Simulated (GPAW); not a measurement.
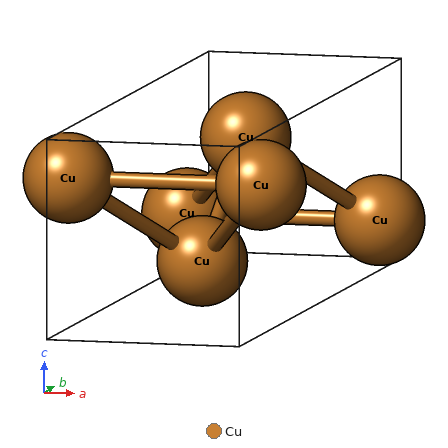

System: Cu, space group Cmcm (No. 63). The picture shows the conventional cell.

The given structure:
```yaml
crystal:
  lattice:
    - [1.21846, -3.97638, 0.00000]
    - [1.21846, 3.97638, 0.00000]
    - [0.00000, 0.00000, 2.47550]
  atoms:
    - { symbol: Cu, position: [0.86613, 0.13387, 0.75000] }
    - { symbol: Cu, position: [0.13387, 0.86613, 0.25000] }
```

Calculation (GPAW 26.7.0): PAW DFT in plane waves, on a grid or in atomic orbitals, no spin polarisation; energies at scaled volumes of the given cell, shape and fractions fixed, counted from the fit's minimum, third-order Birch-Murnaghan fit. Level: PBE.

- k mesh: 11×11×11
- occupations: Fermi–Dirac
- smearing width: 0.05 eV
- potentials: GPAW PAW data sets (gpaw data 1.2.1)
- wave cutoff: 600 eV
- program settings: basis pw

What does the calculation give for the energy and pressure against volume? The volume takes the values 11.27, 11.51, 11.75, 11.99, 12.23, 12.47, 12.71 Å³/atom.

A third-order Birch–Murnaghan fit gives V0 = 12.70 Å³/atom, B0 = 125 GPa and B′ = 5.0. The energy falls from 78.91 meV/atom at volume 11.27 Å³/atom to 0.01 meV/atom at 12.71 Å³/atom. The pressure falls from 19.77 GPa at volume 11.27 Å³/atom to −0.37 GPa at 12.71 Å³/atom, and changes sign near 12.68 Å³/atom.

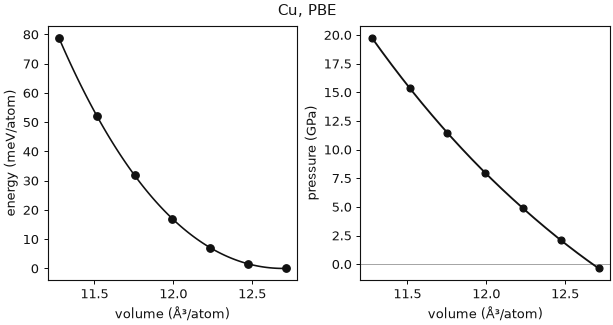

Limits of the calculation: the fit and the printed pressures don't fully agree, or the minimum lies near the end of the range; shape and atomic fractions are frozen while scaling, which makes layered, chain and framework solids too stiff.

The PBE equation of state behind this (2 atoms in its input) took 18 min (wall time) on one thread of Arm Neoverse V1. The host was shared with other jobs.
